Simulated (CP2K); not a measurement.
# PM3 run of C2H5Br (bromoethane)

What is the vertical electron affinity of C2H5Br (bromoethane) at PM3? 

The calculation is run with CP2K 2026.2.

1 further run of the same task is left out (set aside as unsound or not needed).

**What was measured.**

From NIST CCCBDB, for the gas: dipole moment 2.03 D.

The results are compared with them further down.

## (1) The molecule

The species is C2H5Br (8 atoms), meant as a singlet with charge 0. SMILES: `CCBr`. The shape is that of a PBE0-D4/def2-TZVP optimisation.

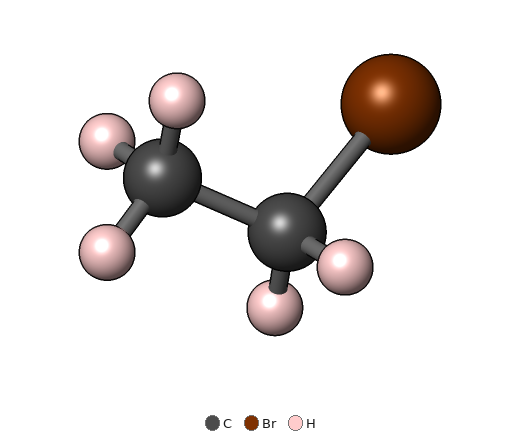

The structure, seen from a chosen angle (carbon dark grey, bromine brown, hydrogen pink).

## (2) A single-point energy at PM3

Input file molecule.xyz:

```xyz
8

C     -0.429100     0.590100    -0.328800
C      0.243000    -0.639200     0.222500
Br     1.994500    -0.223400     0.972400
H     -1.406200     0.316400    -0.739300
H      0.162900     1.040400    -1.126700
H     -0.582800     1.339300     0.449000
H      0.428800    -1.390300    -0.542500
H     -0.318900    -1.090600     1.037600
```

Input file run.inp:

```
&GLOBAL
 PROJECT_NAME run
 RUN_TYPE ENERGY
 PRINT_LEVEL MEDIUM
&END GLOBAL
&FORCE_EVAL
 METHOD QUICKSTEP
 &DFT
  ! Quickstep
  &QS
   METHOD PM3
   EPS_DEFAULT 1.0E-10
   &SE
    &COULOMB
     CUTOFF [angstrom] 50
     RC_RANGE [angstrom] 0
    &END COULOMB
    &EXCHANGE
     CUTOFF [angstrom] 50
     RC_RANGE [angstrom] 0
    &END EXCHANGE
   &END SE
  &END QS
  &POISSON
   PERIODIC NONE
   POISSON_SOLVER ANALYTIC
  &END POISSON
  ! SCF settings
  &SCF
   SCF_GUESS ATOMIC
   EPS_SCF 1.0E-06
   MAX_SCF 80
   ADDED_MOS 2
   &DIAGONALIZATION
    ALGORITHM STANDARD
   &END DIAGONALIZATION
   &MIXING
    METHOD DIRECT_P_MIXING
    ALPHA 0.4
   &END MIXING
  &END SCF
  &PRINT
   &MOMENTS
    PERIODIC F
    REFERENCE COM
    MAX_MOMENT 1
   &END MOMENTS
   &MO ON
    ENERGIES T
    OCCUPATION_NUMBERS T
    NDIGITS 6
    &EACH
     QS_SCF 0
    &END EACH
    ADD_LAST NUMERIC
   &END MO
   &HIRSHFELD OFF
   &END HIRSHFELD
  &END PRINT
 &END DFT
 ! structure
 &SUBSYS
  ! box in angstrom
  &CELL
   ABC 11.4 10.7 10.2
   PERIODIC NONE
  &END CELL
  &TOPOLOGY
   COORD_FILE_NAME molecule.xyz
   COORD_FILE_FORMAT XYZ
   &CENTER_COORDINATES
   &END CENTER_COORDINATES
  &END TOPOLOGY
 &END SUBSYS
&END FORCE_EVAL
```

The run is started by

```
$ OMP_NUM_THREADS=1 cp2k.psmp -i run.inp -o run.out
```

What it wrote:

```text
CP2K| version string:                                       CP2K version 2026.2
[...]
 GLOBAL| Method name                                                        CP2K
[...]
 GLOBAL| Run type                                                         ENERGY
[...]
                             - Atoms:                                          8
[...]
                             - Spherical basis functions:                     17
[...]
 Number of electrons:                                                         20
[...]
     1 P_Mix/Diag. 0.40E+00    0.0     0.68870539       -20.2744648689 -2.03E+01
[...]
    20 DIIS/Diag.  0.45E-07    0.0     0.00000036       -24.5512348328 -1.40E-12
  *** SCF run converged in    20 steps ***
  Core-core repulsion energy [eV]:                            980.18590412854724
  Core Hamiltonian energy [eV]:                             -1068.18138084735278
  Two-electron integral energy [eV]:                        -1160.15519693920282
  Electronic energy [eV]:                                   -1648.25897931695431
  Total energy [eV]:                                         -668.07307518840696
  Atomic reference energy [eV]:                               667.64365632852878
  Heat of formation [kcal/mol]:                                -9.90263494272542
[...]
 SE_DIPOLE| Moment [Debye]          1.64687577       0.20041376       0.74128360
 SE_DIPOLE| Derivative [a.u.]       0.00000000       0.00000000       0.00000000
 ENERGY| Total FORCE_EVAL ( QS ) energy [hartree]            -24.551234832823170
[...]
```

Wall time 1.1 s (1 thread of Intel Xeon Platinum 8488C (Sapphire Rapids), shared host); peak memory 0.19 GiB.

## (3) The doublet anion

molecule.xyz is that of step 2.

Changes to run.inp since step 2:

```diff
@@ -1,3 +1,3 @@
 &GLOBAL
- PROJECT_NAME run
+ PROJECT run
  RUN_TYPE ENERGY
@@ -5,6 +5,9 @@
 &END GLOBAL
+
 &FORCE_EVAL
- METHOD QUICKSTEP
+ METHOD QS
  &DFT
-  ! Quickstep
+  CHARGE -1
+  MULTIPLICITY 2
+  LSD T
   &QS
@@ -27,3 +30,2 @@
   &END POISSON
-  ! SCF settings
   &SCF
@@ -31,4 +33,3 @@
    EPS_SCF 1.0E-06
-   MAX_SCF 80
-   ADDED_MOS 2
+   MAX_SCF 150
    &DIAGONALIZATION
@@ -60,7 +61,5 @@
  &END DFT
- ! structure
  &SUBSYS
-  ! box in angstrom
   &CELL
-   ABC 11.4 10.7 10.2
+   ABC [angstrom] 11.4 10.7 10.2
    PERIODIC NONE
```

The run is started by

```
$ OMP_NUM_THREADS=1 cp2k.psmp -i run.inp > run.out 2>&1
```

What it wrote:

```text
CP2K| version string:                                       CP2K version 2026.2
[...]
 GLOBAL| Method name                                                        CP2K
[...]
 GLOBAL| Run type                                                         ENERGY
[...]
                             - Atoms:                                          8
[...]
                             - Spherical basis functions:                     17
[...]
 Number of electrons:                                                         11
[...]
     1 P_Mix/Diag. 0.40E+00    0.0     0.38351106       -20.4769436658 -2.05E+01
[...]
    19 DIIS/Diag.  0.24E-06    0.0     0.00000088       -24.5682837343 -4.93E-12
  *** SCF run converged in    19 steps ***
  Core-core repulsion energy [eV]:                            980.18590412854724
  Core Hamiltonian energy [eV]:                             -1114.29805644223666
  Two-electron integral energy [eV]:                        -1068.84969415208116
  Electronic energy [eV]:                                   -1648.72290351827723
  Total energy [eV]:                                         -668.53699938973000
  Atomic reference energy [eV]:                               667.64365632852878
  Heat of formation [kcal/mol]:                               -20.60098202533855
[...]
 SE_DIPOLE| Moment [Debye]          0.25024572      -0.45633532       0.20501829
 SE_DIPOLE| Derivative [a.u.]       0.00000000       0.00000000       0.00000000
 ENERGY| Total FORCE_EVAL ( QS ) energy [hartree]            -24.568283734259737
[...]
```

Run time: 1.1 s. Hardware: 1 thread of Intel Xeon Platinum 8488C (Sapphire Rapids), shared host; peak memory 0.19 GiB.

## (4) What came out

Level: PM3.

| quantity | value |
| --- | --- |
| singlet C2H5Br: total energy | -24.55123 Eh |
| singlet C2H5Br: dipole moment | 1.82 D |
| singlet C2H5Br: HOMO energy | -10.90 eV |
| singlet C2H5Br: LUMO energy | -0.13 eV |
| singlet C2H5Br: HOMO–LUMO gap | 10.77 eV |
| singlet C2H5Br: heat of formation | -9.9 kcal/mol |
| doublet anion: total energy | -24.56828 Eh |
| doublet anion: HOMO energy (highest over α and β) | -0.78 eV |
| doublet anion: heat of formation | -20.6 kcal/mol |
| vertical electron affinity (to the doublet anion) | 0.464 eV |

At fixed nuclei the extra electron is bound by 0.46 eV (44.8 kJ/mol). A minimal valence basis can't be trusted even for the sign of an electron affinity. The measured dipole moment is 2.03 D (NIST CCCBDB); the computed value is 0.21 D (10 %) too low.
